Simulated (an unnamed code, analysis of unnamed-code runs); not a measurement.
## Charge state 0 of F_O in SiO2 (P3_121)

Wanted: the geometry of F_O at charge 0 in SiO2 (P3_121), and the states that it brings. We take a cell of 72 host atoms with 1 O taken out and 1 F put in.

Program: the unnamed code. Level of theory: plane-wave PAW DFT, PBE; relaxation and single points of a defect supercell. Results are calculated unless marked as measured.

### Step 1. Set-up

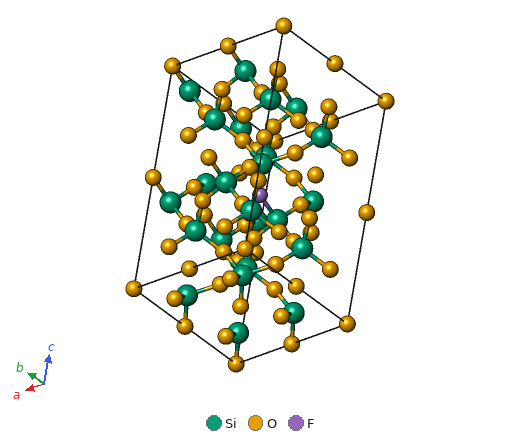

Start, viewed from a free direction; silicon teal, oxygen orange, fluorine purple. Bonds to atoms that aren't drawn are left out. Some periodic images of atoms are drawn too.

The cell holds 72 atoms: 24 Si, 47 O and 1 F. Cell: a = 10.042 Å, b = 10.042 Å, c = 11.019 Å, α = 90.0°, β = 90.0°, γ = 120.0°. It derives from SiO2 (space group P3_121). Nearest the centre at fractional (0.293, 0.421, 0.564): F14 at 0.00 Å, Si10 at 1.63 Å, Si30 at 1.63 Å, O9 at 2.63 Å, O35 at 2.65 Å, O34 at 2.65 Å, O16 at 2.65 Å, O4 at 2.68 Å.

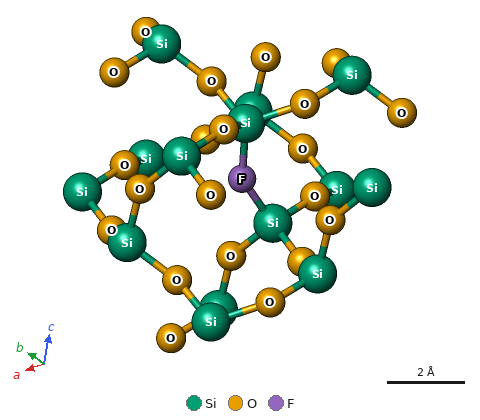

The atoms within 5 Å of the centre.

Coordinates:

```xyz
72
Lattice="10.0416 0.0000 0.0000 -5.0208 8.6963 0.0000 0.0000 0.0000 11.0185" Properties=species:S:1:pos:R:3 pbc="T T T"
Si    1.3143    2.2764    0.0000
Si   -1.1961    2.0718    3.6728
Si    2.3923    0.0000    1.8364
O     0.2443    1.8021    4.3769
O     0.8276    3.6586    0.7041
O    -1.0719    3.2356    2.5405
O     1.4385    1.1126    1.1323
O     3.3380    0.6895    2.9687
O     2.7547    2.5461    4.8051
Si    1.3143    2.2764    5.5093
Si   -1.1961    2.0718    9.1821
Si    2.3923    0.0000    7.3457
O     0.2443    1.8021    9.8862
F     0.8276    3.6586    6.2134
O    -1.0719    3.2356    8.0498
O     1.4385    1.1126    6.6416
O     3.3380    0.6895    8.4780
O     2.7547    2.5461   10.3144
Si   -1.1961    6.6245    0.0000
Si   -3.7065    6.4199    3.6728
Si   -0.1181    4.3481    1.8364
O    -2.2661    6.1502    4.3769
O    -1.6828    8.0068    0.7041
O    -3.5823    7.5837    2.5405
O    -1.0719    5.4607    1.1323
O     0.8276    5.0376    2.9687
O     0.2443    6.8942    4.8051
Si   -1.1961    6.6245    5.5093
Si   -3.7065    6.4199    9.1821
Si   -0.1181    4.3481    7.3457
O    -2.2661    6.1502    9.8862
O    -1.6828    8.0068    6.2134
O    -3.5823    7.5837    8.0498
O    -1.0719    5.4607    6.6416
O     0.8276    5.0376    8.4780
O     0.2443    6.8942   10.3144
Si    6.3351    2.2764    0.0000
Si    3.8247    2.0718    3.6728
Si    7.4131    0.0000    1.8364
O     5.2651    1.8021    4.3769
O     5.8484    3.6586    0.7041
O     3.9489    3.2356    2.5405
O     6.4593    1.1126    1.1323
O     8.3588    0.6895    2.9687
O     7.7755    2.5461    4.8051
Si    6.3351    2.2764    5.5093
Si    3.8247    2.0718    9.1821
Si    7.4131    0.0000    7.3457
O     5.2651    1.8021    9.8862
O     5.8484    3.6586    6.2134
O     3.9489    3.2356    8.0498
O     6.4593    1.1126    6.6416
O     8.3588    0.6895    8.4780
O     7.7755    2.5461   10.3144
Si    3.8247    6.6245    0.0000
Si    1.3143    6.4199    3.6728
Si    4.9027    4.3481    1.8364
O     2.7547    6.1502    4.3769
O     3.3380    8.0068    0.7041
O     1.4385    7.5837    2.5405
O     3.9489    5.4607    1.1323
O     5.8484    5.0376    2.9687
O     5.2651    6.8942    4.8051
Si    3.8247    6.6245    5.5093
Si    1.3143    6.4199    9.1821
Si    4.9027    4.3481    7.3457
O     2.7547    6.1502    9.8862
O     3.3380    8.0068    6.2134
O     1.4385    7.5837    8.0498
O     3.9489    5.4607    6.6416
O     5.8484    5.0376    8.4780
O     5.2651    6.8942   10.3144
```

Known beforehand: the electronic dielectric constant, (2.49, 2.49, 2.52), and the static one, (4.64, 4.64, 4.86), computed on the host (DFPT, PBEsol, on the r2SCAN cell), and a cell off the functional's own equilibrium shifts the ionic part.

The cell's shortest repeat is 10.0 Å.

Spin is on, and the cell's moment is fixed at 1 μB.

### Step 2. Relaxation, PBE

Each atom starts 0.05 Å or so off its site in a random direction. Forces are taken at the zone centre alone. The electron count is odd, so at least one spin is unpaired; this run locks the moment at 1 μB.

Contents of q0_M1.relax_smeared/input.yaml:

```yaml
crystal:
  lattice:
    - [5.02080606, 0.0, 0.0]
    - [-2.51040303, 4.34814559, 0.0]
    - [0.0, 0.0, 5.50925012]
  atoms:
    - { symbol: Si, position: [0.52352922, 0.52352922, 0.0] }
    - { symbol: Si, position: [0.0, 0.47647078, 0.66666667] }
    - { symbol: Si, position: [0.47647078, 0.0, 0.33333333] }
    - { symbol: O, position: [0.2558748, 0.41444797, 0.79447018] }
    - { symbol: O, position: [0.58555203, 0.84142683, 0.12780351] }
    - { symbol: O, position: [0.15857317, 0.7441252, 0.46113685] }
    - { symbol: O, position: [0.41444797, 0.2558748, 0.20552982] }
    - { symbol: O, position: [0.7441252, 0.15857317, 0.53886315] }
    - { symbol: O, position: [0.84142683, 0.58555203, 0.87219649] }
  supercell: [2, 2, 2]
  defects: [{ substitution: { at: 13, symbol: F } }]
basis:
  ecutwfc: 420
  xc_grid: 2
hamiltonian:
  xc: pbe
  pseudopotentials: { kind: paw, paw: { folder: soft_1 } }
kpoints:
  mp_grid: { grid: [1, 1, 1] }
magnetization:
  spin_polarized: true
  initial_magnetization: 1
  spin_locking: { lock_magnetization: hard }
scf:
  occupations: { method: fermi_dirac, width: 0.01 }
  max_iter: 80
output:
  forces: true
  charged_corrections: { epsilon: [2.49, 2.49, 2.52], static_epsilon: [4.64, 4.64, 4.86] }
relax:
  f_tol: 0.01
  max_steps: 80
  random_displacement: { amplitude: 0.05, seed: 3007 }
checkpoint:
  write: "../q0_M1.relax_smeared.run"
  compress: false
  write_wavefunctions: true
  write_every: 100000
```

On the command line:

```console
dft run input.yaml --threads 4 --pin off --max-ram 7536MiB --backend cpu --events-out ev --progress --plain --runs-dir out
```

Numbers of over 12 decimals in the logs are rounded to 6 here.

Log:

```text
[... repeated set-up lines and file paths are left out, and long positions are rounded to six places ...]
Engine: dft, aarch64-unknown-linux-gnu
Pseudopotentials: kind: paw
Pseudopotential: Si, paw, valence charge 4, recommended cutoff 420 eV (normal), soft_1/Si.paw
Pseudopotential: O, paw, valence charge 6, recommended cutoff 420 eV (normal), soft_1/O.paw
Pseudopotential: F, paw, valence charge 7, recommended cutoff 420 eV (normal), soft_1/F.paw
Functional definition: PBE
  parameter kappa = 0.804
  parameter beta = 0.066725
  exchange = pbe_x(kappa = kappa, mu = beta*pi^2/3)
  correlation = pbe_c(beta = beta)
Crystal: 72 atoms, lattice volume = 962.188 Å³
Basis set: ecut = 420 eV, 18793 PW (Γ), exchange–correlation on 144×144×150 points (8 copies of the dense FFT grid, shifted against one another)
Bands: 265, of which v1, the nominal top of the filled ones, is band 193 counted from 1 (192 counted from 0)
Symmetry: 1 space group operations
k-points: 1
Non-local potential: Si, projectors of the file, l = 0: 2, l = 1: 2, l = 2: 1
Non-local potential: O, projectors of the file, l = 0: 2, l = 1: 2, l = 2: 1
Non-local potential: F, projectors of the file, l = 0: 2, l = 1: 2, l = 2: 1
PAW form: soft (Blöchl's): semilocal exchange-correlation on the pseudo side does not see the compensation charge
PAW one-centre angular grid: Si, 110 points (default); XC on 64 Gauss nodes
PAW one-centre angular grid: O, 110 points (default); XC on 64 Gauss nodes
PAW one-centre angular grid: F, 110 points (default); XC on 64 Gauss nodes
Initial density: superposition of atomic densities (chi_scale 0.1, normalization cell, long waves kept (reshape's long-wave potential 0.31 eV rms))
Starting moments: Σ|m| = 1 μB on 72 of 72 sites
Initial wavefunctions: pseudopotential atomic-orbital guess
Functional: x = pbe(κ = 0.804, μ = 0.219515), c = pbe(β = 0.066725)
SCF iter   1: F=—  HF=-42857.810438 eV  |F-HF|=—  |Δ(HF+E_count)|=         —  Δρ=6.68e-2 (↑6.59e-2 ↓6.68e-2)  dr2=1.64e2  dr2_m=4.12e-3  M=1.000 μB ∫|m|=1.002 μB  β_m=0.30  ethr=3.10e-3  ⟨swp⟩=6.0  Hψ=2364  notcnv=0  defer=58
preconditioner: auto → Resta (q_TF=auto, 2.342 Å⁻¹)  ε∞=3.1  [insulator: Δε(μ)=1.650 eV  Ē_g=14.109 eV  σ=0.010 eV  W_gap=1.00  n_scr=212 (ndim 8)  ℏωp=20.4 eV  f_vac=0.015  D(μ)=0.00/eV (n_scr^D=0)  ε∞_Penn≈3.1]
spin=Collinear: Resta preconditioning applied to the charge; magnetization (m = ρ↑ − ρ↓) channel mixes plain (no charge-response kernel on spin).
SCF iter   2: F=—  HF=-42820.024112 eV  |F-HF|=—  |Δ(HF+E_count)|=    3.78e1  Δρ=3.00e-2 (↑2.92e-2 ↓3.00e-2)  dr2=3.79e1  dr2_m=2.32e-3  M=1.000 μB ∫|m|=1.006 μB  β_m=0.42  ethr=3.10e-3  ⟨swp⟩=3.0  Hψ=1017  notcnv=0  defer=134
SCF iter   3: F=—  HF=-42811.150847 eV  |F-HF|=—  |Δ(HF+E_count)|=    8.87e0  Δρ=1.28e-2 (↑1.27e-2 ↓1.28e-2)  dr2=3.60e0  dr2_m=1.08e-2  M=1.000 μB ∫|m|=1.022 μB  β_m=0.64  ethr=3.10e-3  ⟨swp⟩=4.0  Hψ=989  notcnv=0  defer=134
SCF iter   4: F=—  HF=-42811.010651 eV  |F-HF|=—  |Δ(HF+E_count)|=   1.40e-1  Δρ=3.46e-3 (↑3.46e-3 ↓3.15e-3)  dr2=2.83e-1  dr2_m=3.50e-3  M=1.000 μB ∫|m|=1.039 μB  β_m=0.64  ethr=9.35e-4  ⟨swp⟩=5.0  Hψ=935  notcnv=0  defer=134
SCF iter   5: F=—  HF=-42811.031625 eV  |F-HF|=—  |Δ(HF+E_count)|=   2.10e-2  Δρ=9.32e-4 (↑9.32e-4 ↓9.03e-4)  dr2=2.61e-2  dr2_m=2.11e-4  M=1.000 μB ∫|m|=1.046 μB  β_m=0.67  ethr=7.35e-5  ⟨swp⟩=5.5  Hψ=1106  notcnv=0  defer=134
SCF iter   6: F=—  HF=-42811.054309 eV  |F-HF|=—  |Δ(HF+E_count)|=   2.27e-2  Δρ=3.37e-4 (↑3.37e-4 ↓3.08e-4)  dr2=3.62e-3  dr2_m=2.74e-5  M=1.000 μB ∫|m|=1.046 μB  β_m=0.84  ethr=6.78e-6  ⟨swp⟩=4.5  Hψ=812  notcnv=0  defer=134
SCF iter   7: F=—  HF=-42811.060444 eV  |F-HF|=—  |Δ(HF+E_count)|=   6.14e-3  Δρ=9.53e-5 (↑9.09e-5 ↓9.53e-5)  dr2=2.61e-4  dr2_m=8.81e-7  M=1.000 μB ∫|m|=1.046 μB  β_m=0.82  ethr=9.39e-7  ⟨swp⟩=4.0  Hψ=912  notcnv=0  defer=134
SCF iter   8: F=—  HF=-42811.060024 eV  |F-HF|=—  |Δ(HF+E_count)|=   4.20e-4  Δρ=5.80e-5 (↑5.80e-5 ↓5.39e-5)  dr2=8.94e-5  dr2_m=4.81e-7  M=1.000 μB ∫|m|=1.046 μB  β_m=0.74  ethr=6.79e-8  ⟨swp⟩=2.5  Hψ=854  notcnv=0  defer=134
SCF iter   9: F=—  HF=-42811.060048 eV  |F-HF|=—  |Δ(HF+E_count)|=   2.39e-5  Δρ=1.70e-5 (↑1.70e-5 ↓1.50e-5)  dr2=8.54e-6  dr2_m=5.63e-8  M=1.000 μB ∫|m|=1.046 μB  β_m=0.87  ethr=2.32e-8  ⟨swp⟩=2.0  Hψ=679  notcnv=0  defer=134
SCF iter  10: F=-42811.060056 eV  HF=-42811.060056 eV  |F-HF|=9.85e-8  |Δ(HF+E_count)|=   8.12e-6  Δρ=5.50e-6 (↑5.50e-6 ↓5.43e-6)  dr2=8.75e-7  dr2_m=8.21e-10  M=1.000 μB ∫|m|=1.046 μB  ethr=6.49e-10  ⟨swp⟩=4.5  Hψ=1592  notcnv=0
SCF 1 converged in 10 iterations: F = -42811.060056 eV  dr2 = 8.75e-7
  greatest PAW one-centre occupation: 0.950 electrons in one spin orbital (limit 2), on the F atom at site 13 (counted from 0), in its partial waves of l = 0
relax step   1: F+E_penalty+E_count = -42811.06005578 eV  Δ(F+E_penalty+E_count) = +0.000e0 eV  max|allowed force component| = 5.441e0 eV/Å  Δτ_max = 0.0000 Å  (10 SCF iters, dr2 threshold 2.50e-6 eV, accepted)
[... the SCF cycles and remarks between the steps are left out from here to the last step ...]
relax step   2: F+E_penalty+E_count = -42813.20152970 eV  Δ(F+E_penalty+E_count) = -2.141e0 eV  max|allowed force component| = 3.538e0 eV/Å  Δτ_max = 0.0737 Å  (6 SCF iters, dr2 threshold 1.00e-4 eV, accepted)
relax step   3: F+E_penalty+E_count = -42815.03641102 eV  Δ(F+E_penalty+E_count) = -1.835e0 eV  max|allowed force component| = 5.863e-1 eV/Å  Δτ_max = 0.2000 Å  (7 SCF iters, dr2 threshold 1.00e-4 eV, accepted)
relax step   4: F+E_penalty+E_count = -42815.10139886 eV  Δ(F+E_penalty+E_count) = -6.499e-2 eV  max|allowed force component| = 5.615e-1 eV/Å  Δτ_max = 0.1370 Å  (8 SCF iters, dr2 threshold 2.15e-5 eV, accepted)
relax step   5: F+E_penalty+E_count = -42815.27692442 eV  Δ(F+E_penalty+E_count) = -1.755e-1 eV  max|allowed force component| = 1.049e0 eV/Å  Δτ_max = 0.1820 Å  (8 SCF iters, dr2 threshold 1.97e-5 eV, accepted)
relax step   6: F+E_penalty+E_count = -42815.46127887 eV  Δ(F+E_penalty+E_count) = -1.844e-1 eV  max|allowed force component| = 6.507e-1 eV/Å  Δτ_max = 0.1975 Å  (6 SCF iters, dr2 threshold 1.00e-4 eV, accepted)
relax step   7: F+E_penalty+E_count = -42815.57959987 eV  Δ(F+E_penalty+E_count) = -1.183e-1 eV  max|allowed force component| = 1.231e0 eV/Å  Δτ_max = 0.1919 Å  (6 SCF iters, dr2 threshold 1.00e-4 eV, accepted)
relax step   8: F+E_penalty+E_count = -42815.78391529 eV  Δ(F+E_penalty+E_count) = -2.043e-1 eV  max|allowed force component| = 2.073e-1 eV/Å  Δτ_max = 0.2000 Å  (6 SCF iters, dr2 threshold 1.00e-4 eV, accepted)
relax step   9: F+E_penalty+E_count = -42815.84637079 eV  Δ(F+E_penalty+E_count) = -6.246e-2 eV  max|allowed force component| = 2.266e-1 eV/Å  Δτ_max = 0.2000 Å  (8 SCF iters, dr2 threshold 2.69e-6 eV, accepted)
relax step  10: F+E_penalty+E_count = -42815.86025568 eV  Δ(F+E_penalty+E_count) = -1.388e-2 eV  max|allowed force component| = 2.032e-1 eV/Å  Δτ_max = 0.1470 Å  (8 SCF iters, dr2 threshold 3.21e-6 eV, accepted)
relax step  11: F+E_penalty+E_count = -42815.87286465 eV  Δ(F+E_penalty+E_count) = -1.261e-2 eV  max|allowed force component| = 8.480e-2 eV/Å  Δτ_max = 0.0804 Å  (6 SCF iters, dr2 threshold 3.32e-5 eV, accepted)
relax step  12: F+E_penalty+E_count = -42815.87439663 eV  Δ(F+E_penalty+E_count) = -1.532e-3 eV  max|allowed force component| = 5.595e-2 eV/Å  Δτ_max = 0.0405 Å  (6 SCF iters, dr2 threshold 1.25e-6 eV, accepted)
relax step  13: F+E_penalty+E_count = -42815.87462141 eV  Δ(F+E_penalty+E_count) = -2.248e-4 eV  max|allowed force component| = 3.413e-2 eV/Å  Δτ_max = 0.0149 Å  (6 SCF iters, dr2 threshold 5.45e-7 eV, accepted)
relax step  14: F+E_penalty+E_count = -42815.87474854 eV  Δ(F+E_penalty+E_count) = -1.271e-4 eV  max|allowed force component| = 9.791e-3 eV/Å  Δτ_max = 0.0089 Å  (6 SCF iters, dr2 threshold 4.33e-7 eV, accepted)
iter 1 solved again at ethr=3.07e-11 eV; its pass at ethr=3.10e-3 eV (dr2=1.18e-7 eV) is discarded
SCF iter   1: F=—  HF=-42815.874749 eV  |F-HF|=—  |Δ(HF+E_count)|=         —  Δρ=2.05e-6 (↑2.05e-6 ↓1.91e-6)  dr2=1.18e-7  dr2_m=4.40e-10  M=1.000 μB ∫|m|=1.036 μB  β_m=0.30  ethr=3.07e-11  ⟨swp⟩=1.0  Hψ=1472  notcnv=0  defer=132
SCF iter   2: F=-42815.874749 eV  HF=-42815.874749 eV  |F-HF|=4.00e-9  |Δ(HF+E_count)|=   1.69e-8  Δρ=1.03e-6 (↑1.03e-6 ↓9.49e-7)  dr2=3.19e-8  dr2_m=2.21e-10  M=1.000 μB ∫|m|=1.036 μB  ethr=2.60e-11  ⟨swp⟩=2.0  Hψ=1576  notcnv=0
SCF 15 converged in 2 iterations: F = -42815.874749 eV  dr2 = 3.19e-8
relax step  15: F+E_penalty+E_count = -42815.87474858 eV  Δ(F+E_penalty+E_count) = -4.433e-8 eV  max|allowed force component| = 9.830e-3 eV/Å  Δτ_max = 0.0000 Å  (2 SCF iters, accepted)
NSCF: frozen V_eff on 1 k-points
the band table was solved once a step of the walk had ended and its energy, with any forces and stress, was formed, with the checks that follow a solve (2513 applications of the Hamiltonian). They found nothing against the state; [...]
SCF converged after 2 iterations
Magnetization: 1.0000 μB (193.0000 up, 192.0000 down)
Absolute magnetization: 1.0376 μB (∫|ρ↑−ρ↓|, with the PAW one-centre terms)
Spin contamination: 0.0019 ħ² per cell (⟨S²⟩ above its minimum at these occupations)
Per-site moments (μB) at R_I (Å): [(4.710184368298868e-6, 0.671048), (3.99077126978067e-5, 0.670975), (3.426368428588034e-5, 0.666795), [... 69 left out ...]
Free energy (F): -42815.874749 eV
Harris-Foulkes:  -42815.874749 eV  (|F-HF|=4.00e-9)
Internal energy: -42815.874749 eV  (E = F + TS)
E sigma→0 (E₀):  -42815.874749 eV
Fermi energy:    5.900868 (↑ 6.440591, ↓ 4.353256) eV
--- Per-component energies (eV) ---
  E_band       = -1850.111040
  E_kinetic    = 9332.498193
  E_local      = -24473.724723  (includes V_loc(G=0)·N_el)
  E_nonlocal   = 3067.939085
  E_hartree    = 9004.775600
  E_xc         = -4820.445665
  E_vxc        = -5570.749806  (∫ρ·V_xc dr)
  E_paw        = -20183.829486  (= ΣΔE_a)
  E_vpaw       = -2215.664664  (= ΣTr[D̂ρ^β])
  E_aug_tail   = 0.039872  (compensation charges beyond the density's cutoff)
  E_ewald      = -14743.127625
  E_smearing   = -0.000000  (= −TS)
  E_closure    = 0.000000  (closes the sum)
  Σ components = -42815.874749   (vs F -42815.874749, Δ=0.00e0)
--- Forces (eV/Å), atoms counted from 1 ---
  atom   1  Si    -0.00046865     0.00055176     0.00038595
  atom   2  Si    -0.00174239    -0.00062566    -0.00261174
  [... 1 atom left out ...]
  atom   4  O     -0.00057274     0.00229108     0.00363029
  [... 4 atoms left out ...]
  atom   9  O     -0.00197132     0.00074335     0.00095411
  atom  10  Si     0.00363375    -0.00284672    -0.00193701
  [... 3 atoms left out ...]
  atom  14  F     -0.00447743     0.00166350     0.00417363
  atom  15  O     -0.00075955    -0.00040609    -0.00415971
  atom  16  O     -0.00162619     0.00417152    -0.00132628
  [... 9 atoms left out ...]
  atom  26  O      0.00061061     0.00064070     0.00089291
  [... 3 atoms left out ...]
  atom  30  Si    -0.00272763     0.00926565     0.00983108
  [... 3 atoms left out ...]
  atom  34  O      0.00323786    -0.00638380    -0.00265281
  atom  35  O      0.00182908    -0.00524738    -0.00628730
  [... 37 atoms left out ...]
  max |Σ_I F_I| component: 9.56e-5 eV/Å
--- Band table (eV) ---
  k-point 0 ↑: bands = ["-20.6570", "-17.2415", "-16.8401", "-16.8175", [... 257 left out ...] "13.4697", "13.5385", "13.5938", "13.6802"]
  k-point 0 ↓: bands = ["-20.5735", "-17.2382", "-16.8349", "-16.8162", [... 257 left out ...] "13.4905", "13.5525", "13.5989", "13.6913"]
--- Relaxed structure (15 steps of the walk, 15 accepted, 0 SCFs on fresh bases) ---
  F+E_penalty+E_count = -42815.87474858 eV   max|allowed force component| = 9.830e-3 eV/Å
  atoms:
    - { symbol: Si, position: [0.264369, 0.268380, -0.001027] }
    - { symbol: Si, position: [0.005821, 0.237165, 0.332694] }
    [... 1 atom left out ...]
    - { symbol: O, position: [0.138125, 0.206001, 0.389532] }
    [... 4 atoms left out ...]
    - { symbol: O, position: [0.415715, 0.234549, 0.432931] }
    - { symbol: Si, position: [0.274629, 0.248453, 0.486590] }
    [... 3 atoms left out ...]
    - { symbol: F, position: [0.357511, 0.428855, 0.516737] }
    - { symbol: O, position: [0.057520, 0.388679, 0.755187] }
    - { symbol: O, position: [0.210331, 0.140657, 0.607016] }
    [... 9 atoms left out ...]
    - { symbol: O, position: [0.368001, 0.583136, 0.269744] }
    [... 3 atoms left out ...]
    - { symbol: Si, position: [0.214287, 0.500825, 0.677920] }
    [... 3 atoms left out ...]
    - { symbol: O, position: [0.194276, 0.638003, 0.613761] }
    - { symbol: O, position: [0.363112, 0.579853, 0.770710] }
    [... 37 atoms left out ...]
```

The job ended after 2.6 min (4 threads of Arm Neoverse V2, shared host; peak memory 1.7 GiB; 10 min of CPU time).

Relaxation path:

```tsv
step	energy less that of the first step (eV)	largest force component (eV/Å)
1	0.0000	5.4413
2	-2.1415	3.5377
3	-3.9764	0.5863
4	-4.0413	0.5615
5	-4.2169	1.0494
6	-4.4012	0.6507
7	-4.5195	1.2308
8	-4.7239	0.2073
9	-4.7863	0.2266
10	-4.8002	0.2032
11	-4.8128	0.0848
12	-4.8143	0.0559
13	-4.8146	0.0341
14	-4.8147	0.0098
15	-4.8147	0.0098
```

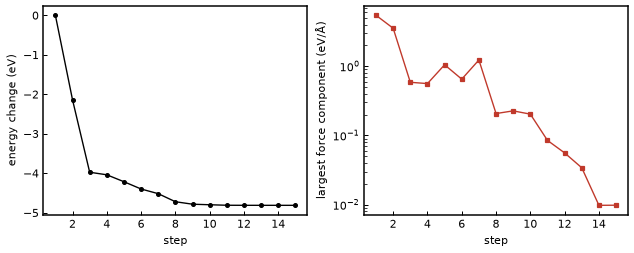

Energy and largest force along the relaxation.

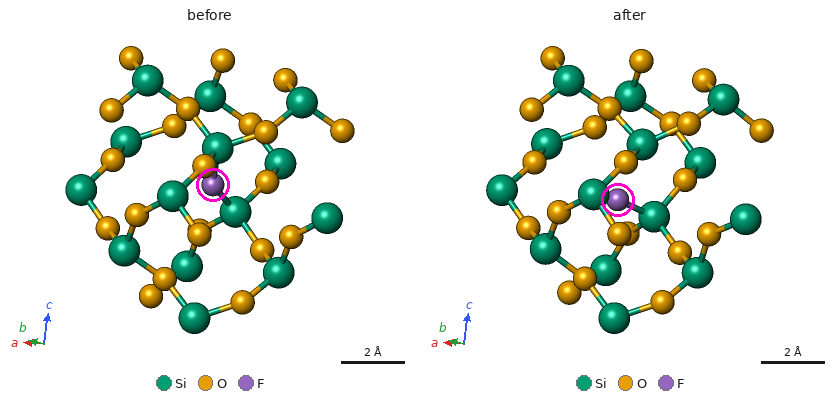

Before and after: the atoms that start within 5 Å of the centre. F14, which moves most, is ringed if it is among them.

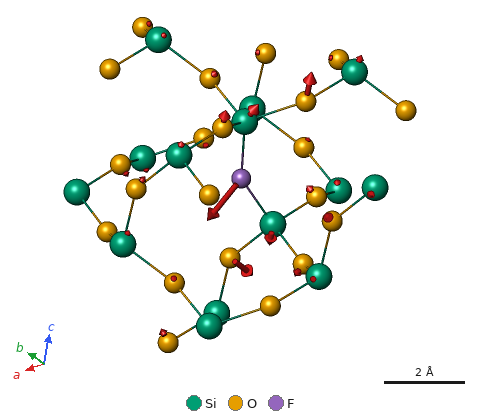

Displacements in the relaxation from the typed sites near the centre, exaggerated, the mean shift taken out; the longest in the cell stands for 0.80 Å.

The atoms that moved most (Å, from the sites as typed, ahead of the random displacement, the mean shift of all atoms taken out):

```tsv
atom	dx	dy	dz	length
F14	0.614	0.077	-0.514	0.804
O9	0.247	-0.500	-0.029	0.558
O15	-0.297	0.151	0.277	0.433
O8	0.288	-0.034	-0.297	0.415
O40	0.261	-0.049	-0.160	0.310
Si38	0.229	-0.129	-0.117	0.287
Si30	-0.240	0.013	0.130	0.273
Si10	0.201	-0.110	-0.142	0.269
```

The largest force component ends at 0.0098 eV/Å, within the tolerance of 0.01 eV/Å. The energy fell by 4.81 eV, counted from the randomly displaced start.

Neighbours of F14 at the end:

```tsv
atom	distance (Å)
Si10	1.605
O9	2.478
Si30	2.605
O4	2.626
O16	2.697
O58	3.039
O26	3.107
O70	3.129
O35	3.170
```

Among the bonds that opened: Si30–F14 1.63 to 2.60 Å.

(Part 1 of 2 ends here.)

[Logs are printed without paths, hosts, clocks, repeated set-up lines and the standing remarks that a program may print on its own settings, such as how far it seeks lower states.]

[Hosts, paths, dates, database ids (printed as entryN), source tags and the programs' standing remarks are cut or masked in the printed files.]

[A defect's name tells the site on which it was built; relaxed atoms can leave that site.]

[For some hosts the program warned that the k-mesh of the response run may be too coarse for force constants and the static dielectric constant; such warnings are not shown here.]
